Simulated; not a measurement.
# Charge states of V_O in SrO

An O vacancy (V_O) in SrO (Fm3̄m), in a supercell of 54 atoms. The total energies were computed with r²SCAN. Zero on the horizontal axis is the valence edge.

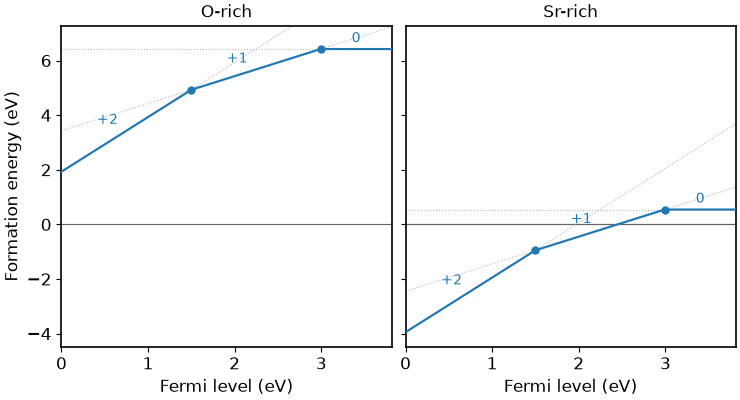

From the valence edge to the conduction edge the lowest charge state goes +2 → +1 → 0. The transition levels are ε(+2/+1) = 1.50 eV and ε(+1/0) = 2.99 eV, counted from the valence edge. Going from O-rich to Sr-rich conditions lowers all formation energies by 5.88 eV and leaves the transition levels where they are. Dotted lines continue the other charge states. Under Sr-rich conditions the energy falls below zero for some positions of the Fermi level, where the crystal would take up the defect by itself. Compounds other than the host aren't considered in these limits. Charge states from +2 to −1 were run. In charge state −1 carriers would sit in a band of the host, so it is left out. Charged states carry corrections for the periodic images and the potential's zero, of up to 0.36 eV. The gap is 3.81 eV in r²SCAN, as a rule still less than the measured one.

Measured cost of this study's runs, whether or not they are used above, all on 4 threads of Arm Neoverse V2, shared host:

| run | level | formula | atoms | charge | k-mesh | cutoff | runs | wall time |
| --- | --- | --- | --- | --- | --- | --- | --- | --- |
| relaxation of atoms | r2SCAN, spin-polarised | Sr27O26 | 53 | -1 | 1×1×1 | 500 eV | 1 | 16 min |
| relaxation of atoms | r2SCAN | Sr27O26 | 53 | 0 | 1×1×1 | 500 eV | 1 | 1.9 min |
| relaxation of atoms | r2SCAN, spin-polarised | Sr27O26 | 53 | +1 | 1×1×1 | 500 eV | 1 | 3.2 min |
| relaxation of atoms | r2SCAN | Sr27O26 | 53 | +2 | 1×1×1 | 500 eV | 1 | 1.8 min |
| SCF and bands | r2SCAN | SrO | 2 | 0 | 3×3×3 | 500 eV | 1 | 1.2 s |
| SCF and fields at the nuclei, from a saved state | r2SCAN, spin-polarised | Sr27O26 | 53 | -1 | 2×2×2 | 500 eV | 1 | 5.1 min |
| SCF, from a saved state | r2SCAN | Sr27O26 | 53 | 0 | 2×2×2 | 500 eV | 4 | 1.8 to 2.4 min each |
| SCF and fields at the nuclei, from a saved state | r2SCAN, spin-polarised | Sr27O26 | 53 | +1 | 2×2×2 | 500 eV | 1 | 4.8 min |
| SCF, from a saved state | r2SCAN | Sr27O26 | 53 | +2 | 2×2×2 | 500 eV | 1 | 2 min |
| SCF and bands | r2SCAN | SrO | 2 | 0 | 6×6×6 | 500 eV | 1 | 1.4 s |
| place-levels (post-processing) | r2SCAN | Sr27O26 | 53 | 0 | – | – | 1 | 0.34 s |

Each time is that of one step. Some steps read the files of earlier runs, which need not all be listed here.
